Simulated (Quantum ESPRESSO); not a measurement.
**NiS: which magnetic order is lowest**

Aim: find out which collinear order of NiS costs least.

Method: PBE with U = 6 eV on Ni d (ortho-atomic projectors); plane waves with GBRV 1.5 PBE potentials, no spin-orbit coupling, in Quantum ESPRESSO 7.5.

The database entry behind the starting cell differs from later determinations by our own check (about 0.4 % short), so it need not match the best structure at ambient conditions.

### Step 1. Set-up

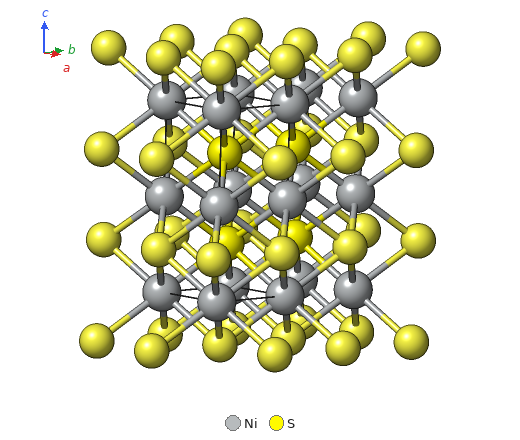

The starting structure, seen slightly off an axis (nickel light grey, sulfur yellow). 1×2×1 cells are drawn. Some periodic images of atoms are drawn too.

The cell comes from the Crystallography Open Database.

### Step 2. Run 1 (ferro ++)

The signs are those of the starting moments on the seeded atoms, the atoms that are given a moment.

Contents of pw.in:

```
&CONTROL
  calculation = 'scf'
  prefix = 'pwscf'
  outdir = './tmp'
  pseudo_dir = './pseudo'
  disk_io = 'nowf'
/
&SYSTEM
  ibrav = 0
  nat = 4
  ntyp = 2
  ecutwfc = 40
  ecutrho = 280
  nbnd = 35
  occupations = 'smearing'
  smearing = 'fd'
  degauss = 0.00734986
  nspin = 2
  starting_magnetization(1) = 0.1111
  starting_magnetization(2) = 0
/
&ELECTRONS
  conv_thr = 8d-09
  electron_maxstep = 150
  mixing_beta = 0.3
/
ATOMIC_SPECIES
Ni     58.6934 ni_pbe_v1.4.uspp.F.UPF
S      32.0600 s_pbe_v1.4.uspp.F.UPF
CELL_PARAMETERS angstrom
   3.4250000000    0.0000000000    0.0000000000
  -1.7125000000    2.9661370080    0.0000000000
   0.0000000000    0.0000000000    5.3400000000
ATOMIC_POSITIONS crystal
Ni      0.0000000000    0.0000000000    0.0000000000
Ni      0.0000000000    0.0000000000    0.5000000000
S       0.3333333333    0.6666666667    0.2500000000
S       0.6666666667    0.3333333333    0.7500000000
K_POINTS automatic
8 8 4 0 0 0
HUBBARD {ortho-atomic}
U Ni-3d 6.0000
```

The run is started by

```bash
$ OMP_NUM_THREADS=1 mpirun -n 2 pw.x -nk 2 -in pw.in > pw.out
```

What it wrote:

```text
Program PWSCF v.7.5 starts

     Message from routine setup:
     using ibrav=0 with symmetry is DISCOURAGED, use correct ibrav instead

     K-points division:     npool     =       2
     Subspace diagonalization in iterative solution of the eigenvalue problem:

     G-vector sticks info
     --------------------
     sticks:   dense  smooth     PW     G-vecs:    dense   smooth      PW
     Sum         805     463    151                28913    12431    2165

     Using Slab Decomposition

     bravais-lattice index     =            0
     lattice parameter (alat)  =       6.4723  a.u.
     unit-cell volume          =     366.0915 (a.u.)^3
     number of atoms/cell      =            4
     number of atomic types    =            2
     number of electrons       =        48.00
     number of Kohn-Sham states=           35
     kinetic-energy cutoff     =      40.0000  Ry
     charge density cutoff     =     280.0000  Ry
     scf convergence threshold =      8.0E-09
     mixing beta               =       0.3000
     number of iterations used =            8  plain     mixing
     Exchange-correlation=  SLA  PW   PBX  PBC
                           (   1   4   3   4   0   0   0)
     Hubbard projectors: ortho-atomic
     Hubbard parameters of DFT+U (Dudarev formulation) in eV:
     U(Ni-3d) =  6.0000

     Internal variables: lda_plus_u =T, lda_plus_u_kind = 0

     Internal variables: orbital_resolved =F, hub_pot_fix =F, apply_U = F

     celldm(1)=   6.472312  celldm(2)=   0.000000  celldm(3)=   0.000000
     celldm(4)=   0.000000  celldm(5)=   0.000000  celldm(6)=   0.000000

     crystal axes: (cart. coord. in units of alat)
               a(1) = (   1.000000   0.000000   0.000000 )
               a(2) = (  -0.500000   0.866025   0.000000 )
               a(3) = (   0.000000   0.000000   1.559124 )

     reciprocal axes: (cart. coord. in units 2 pi/alat)
               b(1) = (  1.000000  0.577350 -0.000000 )
               b(2) = (  0.000000  1.154701  0.000000 )
               b(3) = (  0.000000 -0.000000  0.641386 )

     PseudoPot. # 1 for Ni read from file:
     ni_pbe_v1.4.uspp.F.UPF
     Pseudo is Ultrasoft + core correction, Zval = 18.0
     Generated by new atomic code, or converted to UPF format
     Using radial grid of  865 points,  6 beta functions with:
                l(1) =   0
                l(2) =   0
                l(3) =   1
                l(4) =   1
                l(5) =   2
                l(6) =   2
     Q(r) pseudized with 10 coefficients,  rinner =    0.980   0.980   0.980
                                                       0.980   0.980

     PseudoPot. # 2 for S  read from file:
     s_pbe_v1.4.uspp.F.UPF
     Pseudo is Ultrasoft + core correction, Zval =  6.0
     Generated by new atomic code, or converted to UPF format
     Using radial grid of  907 points,  6 beta functions with:
                l(1) =   0
                l(2) =   0
                l(3) =   1
                l(4) =   1
                l(5) =   2
                l(6) =   2
     Q(r) pseudized with  8 coefficients,  rinner =    1.300   1.300   1.300
                                                       1.300   1.300

     atomic species   valence    mass     pseudopotential
     Ni               18.00    58.69340     Ni( 1.00)
     S                 6.00    32.06000     S ( 1.00)

     Starting magnetic structure
     atomic species   magnetization
     Ni              0.111
     S               0.000

     24 Sym. Ops., with inversion, found (12 have fractional translation)

   Cartesian axes

     site n.     atom                  positions (alat units)
         1        Ni     tau(   1) = (   0.0000000   0.0000000   0.0000000  )
         2        Ni     tau(   2) = (   0.0000000   0.0000000   0.7795620  )
         3        S      tau(   3) = (  -0.0000000   0.5773503   0.3897810  )
         4        S      tau(   4) = (   0.5000000   0.2886751   1.1693431  )

     number of k points=    30  Fermi-Dirac smearing, width (Ry)=  0.0073
                       cart. coord. in units 2pi/alat
        k(    1) = (   0.0000000   0.0000000   0.0000000), wk =   0.0039062
        k(    2) = (   0.0000000   0.0000000   0.1603464), wk =   0.0078125
        k(    3) = (   0.0000000   0.0000000  -0.3206929), wk =   0.0039062
        k(    4) = (   0.0000000   0.1443376   0.0000000), wk =   0.0234375
        k(    5) = (   0.0000000   0.1443376   0.1603464), wk =   0.0468750
        [... 25 further k-points ...]

     Dense  grid:    28913 G-vectors     FFT dimensions: (  36,  36,  54)

     Smooth grid:    12431 G-vectors     FFT dimensions: (  27,  27,  48)

     Check: negative core charge=   -0.000010
     Generating pointlists ...
     new r_m :   0.2874 (alat units)  1.8598 (a.u.) for type    1
     new r_m :   0.2874 (alat units)  1.8598 (a.u.) for type    2

     Initial potential from superposition of free atoms

     starting charge      43.9999, renormalised to      48.0000

     STARTING HUBBARD OCCUPATIONS:

     =================== HUBBARD OCCUPATIONS ===================
     ------------------------ ATOM    1 ------------------------
     Tr[ns(  1)] (up, down, total) =   5.00000  3.00000  8.00000
     Atomic magnetic moment for atom   1 =   2.00000
     [... lines left out ...]
     ------------------------ ATOM    2 ------------------------
     Tr[ns(  2)] (up, down, total) =   5.00000  3.00000  8.00000
     Atomic magnetic moment for atom   2 =   2.00000
     [... lines left out ...]
     Number of occupied Hubbard levels =   16.0000

     Atomic wfc used for Hubbard projectors are orthogonalized

     Starting wfcs are   34 randomized atomic wfcs +    1 random wfcs

     Self-consistent Calculation

     iteration #  1     ecut=    40.00 Ry     beta= 0.30
     Davidson diagonalization with overlap
     ethr =  1.00E-02,  avg # of iterations =  6.1

     =================== HUBBARD OCCUPATIONS ===================
     ------------------------ ATOM    1 ------------------------
     Tr[ns(  1)] (up, down, total) =   1.35619  0.59040  1.94659
     Atomic magnetic moment for atom   1 =   0.76578
     [... lines left out ...]
     ------------------------ ATOM    2 ------------------------
     Tr[ns(  2)] (up, down, total) =   1.35619  0.59040  1.94659
     Atomic magnetic moment for atom   2 =   0.76578
     [... lines left out ...]
     Number of occupied Hubbard levels =    3.8932

     total energy              =    -705.88011475 Ry
     estimated scf accuracy    <      90.67867789 Ry

     total magnetization       =     1.37 Bohr mag/cell
     absolute magnetization    =     1.81 Bohr mag/cell

     iteration #  2     ecut=    40.00 Ry     beta= 0.30
     Davidson diagonalization with overlap
     ethr =  1.00E-02,  avg # of iterations =  3.0

     total energy              =    -732.21246506 Ry
     estimated scf accuracy    <      33.37062955 Ry

     total magnetization       =     0.12 Bohr mag/cell
     absolute magnetization    =     0.16 Bohr mag/cell

     iteration #  3     ecut=    40.00 Ry     beta= 0.30
     Davidson diagonalization with overlap
     ethr =  1.00E-02,  avg # of iterations =  2.0

     total energy              =    -733.09434206 Ry
     estimated scf accuracy    <       7.48406088 Ry

     total magnetization       =     0.37 Bohr mag/cell
     absolute magnetization    =     0.41 Bohr mag/cell

     [... further iterations left out ...]

     iteration # 37     ecut=    40.00 Ry     beta= 0.30
     Davidson diagonalization with overlap
     ethr =  1.01E-08,  avg # of iterations =  1.6

     total energy              =    -734.45992961 Ry
     estimated scf accuracy    <       0.00000053 Ry

     total magnetization       =     3.85 Bohr mag/cell
     absolute magnetization    =     3.87 Bohr mag/cell

     iteration # 38     ecut=    40.00 Ry     beta= 0.30
     Davidson diagonalization with overlap
     ethr =  1.10E-09,  avg # of iterations =  2.0

     total energy              =    -734.45992989 Ry
     estimated scf accuracy    <       0.00000013 Ry

     total magnetization       =     3.85 Bohr mag/cell
     absolute magnetization    =     3.87 Bohr mag/cell

     iteration # 39     ecut=    40.00 Ry     beta= 0.30
     Davidson diagonalization with overlap
     ethr =  2.66E-10,  avg # of iterations =  2.0

     total energy              =    -734.45992998 Ry
     estimated scf accuracy    <       0.00000001 Ry

     total magnetization       =     3.85 Bohr mag/cell
     absolute magnetization    =     3.87 Bohr mag/cell

     iteration # 40     ecut=    40.00 Ry     beta= 0.30
     Davidson diagonalization with overlap
     ethr =  2.25E-11,  avg # of iterations =  2.0

     Magnetic moment per site  (integrated on atomic sphere of radius R)
     atom   1 (R=0.287)  charge= 16.3159  magn=  1.5448
     atom   2 (R=0.287)  charge= 16.3159  magn=  1.5448
     atom   3 (R=0.287)  charge=  4.1639  magn=  0.2653
     atom   4 (R=0.287)  charge=  4.1639  magn=  0.2653

     End of self-consistent calculation

     =================== HUBBARD OCCUPATIONS ===================
     ------------------------ ATOM    1 ------------------------
     Tr[ns(  1)] (up, down, total) =   4.94396  3.43548  8.37944
     Atomic magnetic moment for atom   1 =   1.50848
     [... lines left out ...]
     ------------------------ ATOM    2 ------------------------
     Tr[ns(  2)] (up, down, total) =   4.94396  3.43548  8.37944
     Atomic magnetic moment for atom   2 =   1.50848
     [... lines left out ...]
     Number of occupied Hubbard levels =   16.7589

     [... lines left out ...]
     the Fermi energy is    12.9472 ev

!    total energy              =    -734.45993000 Ry
     estimated scf accuracy    <          3.6E-09 Ry
     smearing contrib. (-TS)   =      -0.00217899 Ry
     internal energy E=F+TS    =    -734.45775102 Ry

     The total energy is F=E-TS. E is the sum of the following terms:
     one-electron contribution =    -516.47758347 Ry
     hartree contribution      =     282.57570787 Ry
     xc contribution           =     -88.37018553 Ry
     ewald contribution        =    -412.40287979 Ry
     Hubbard energy            =       0.21718990 Ry

     total magnetization       =     3.85 Bohr mag/cell
     absolute magnetization    =     3.87 Bohr mag/cell

     convergence has been achieved in  40 iterations

=------------------------------------------------------------------------------=
   JOB DONE.
=------------------------------------------------------------------------------=
```

Elapsed: 4.4 min, on 2 MPI ranks of Arm Neoverse N1, shared host; peak memory 0.29 GiB.

Spin moment in the atom's sphere by atom:

| atom | spin moment in the atom's sphere (μB) |
| --- | --- |
| Ni1 | 1.54 |
| Ni2 | 1.54 |
| S3 | 0.27 |
| S4 | 0.27 |

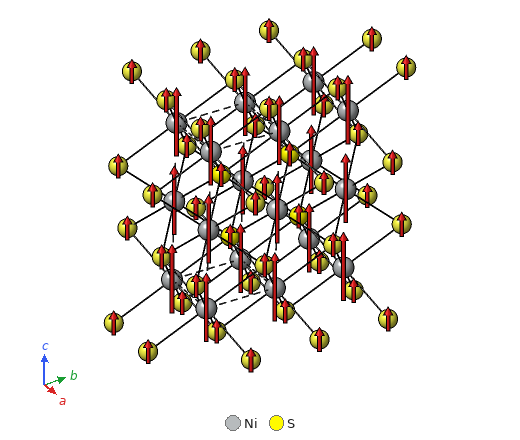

Spin moment in the atom's sphere as arrows, the longest 1.54 μB. Up and down stand for the sign. Arrows give size and sign along the axis of quantisation, drawn up and down the page. Each arrow also spans its atom, so small moments look longer than they are. 1×2×1 cells are drawn. Some periodic images of atoms are drawn too.

This step gave:

| Item | Value |
| --- | --- |
| smearing term TS | 0.02965 eV |
| magnetization | 3.852 μB |
| absolute magnetization | 3.87 μB |
| final state | ferromagnetic |

(Part 1 of 3 ends here.)

[Logs and program files are shortened in this print: banners, set-up blocks, solver, clock and traceback lines can be left out without a mark of their own.]

[Logs are printed without paths, hosts, clocks, repeated set-up lines and the standing remarks that a program may print on its own settings, such as how far it seeks lower states.]

[Hosts, paths, dates, database ids (printed as entryN), source tags and the programs' standing remarks are cut or masked in the printed files.]

[Where a cell is said to come from a database of computed structures, the database is the Materials Project.]
